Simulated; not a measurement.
Te2Pt (P-3m1), space group P-3m1: Eliashberg function α²F against phonon energy.

Computed with an electronic-structure code: DFT PBE, scalar-relativistic, plane waves, PAW. Run with cutoff 420 eV, 9×9×6 k-mesh, Methfessel-Paxton occupations, smearing width 0.2 eV, 12×12×8 scattering mesh, 3×3×2 q-mesh. The program's warnings: phonon interpolation lacks quadrupole term. The resistivity is not converged: the component that moves most changes by 45 % between the two finest meshes at 300 K. No spin–orbit coupling, which matters for Pt.

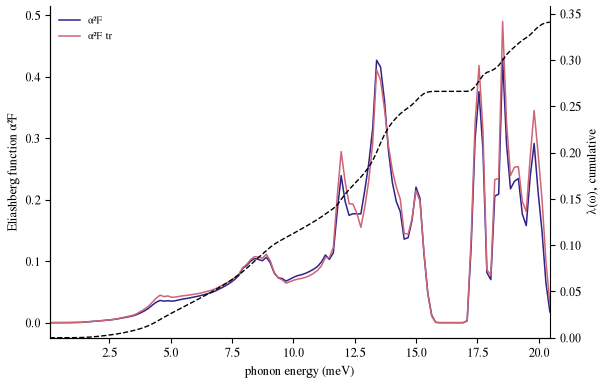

Eliashberg function α²F, plotted against phonon energy. The dashed line is the running λ.

What are the main numbers here, and why do they look so?

λ = 2∫α²F(ω)/ω dω weights soft modes most: the lower half of the spectrum holds 19 % of the area but 34 % of λ. The coupling constant from the curve is λ = 0.34; modes below 12.8 meV give half. Distinct peaks of the Eliashberg function α²F (α²F) stand at 11.95, 13.40, 17.57, 18.53 and 19.82 meV; the one at 18.5 meV is strongest.

The Eliashberg function α²F has structure finer than the step of the table below, so its rows give means over 1 meV, whole bins alone (the curve runs from 0.08 to 20.5 meV). Peaks (meV: height): α²F 12.0: 0.239, 13.4: 0.427, 15.0: 0.221, 17.6: 0.376, 18.5: 0.43, 19.8: 0.291; α²F tr 12.0: 0.278, 13.4: 0.411, 15.0: 0.215, 17.6: 0.418, 18.5: 0.49, 19.8: 0.345.

The Eliashberg function α²F by phonon energy; means over each step:

| phonon energy (meV) | α²F | α²F tr |
| --- | --- | --- |
| 1 | 2.4e-4 | 2.4e-4 |
| 2 | 0.00261 | 0.00265 |
| 3 | 0.00750 | 0.00796 |
| 4 | 0.0219 | 0.0254 |
| 5 | 0.0358 | 0.0426 |
| 6 | 0.0422 | 0.0467 |
| 7 | 0.0555 | 0.0592 |
| 8 | 0.0876 | 0.0900 |
| 9 | 0.0928 | 0.0954 |
| 10 | 0.0738 | 0.0692 |
| 11 | 0.0940 | 0.0890 |
| 12 | 0.176 | 0.198 |
| 13 | 0.264 | 0.245 |
| 14 | 0.265 | 0.272 |
| 15 | 0.153 | 0.155 |
| 16 | 0.00530 | 0.00500 |
| 17 | 0.0750 | 0.0825 |
| 18 | 0.214 | 0.238 |
| 19 | 0.243 | 0.270 |

Cost of the run (DFPT phonons and electron-phonon coupling, PBE, Te2Pt, 3 atoms, k-mesh 9×9×6, cutoff 420 eV, q-mesh 3×3×2, dense mesh 12×12×8): 7.6 min of wall time on 8 threads of Arm Neoverse V2, shared host.

[Hosts, paths, dates, database ids (printed as entryN), source tags and the programs' standing remarks are cut or masked in the printed files.]
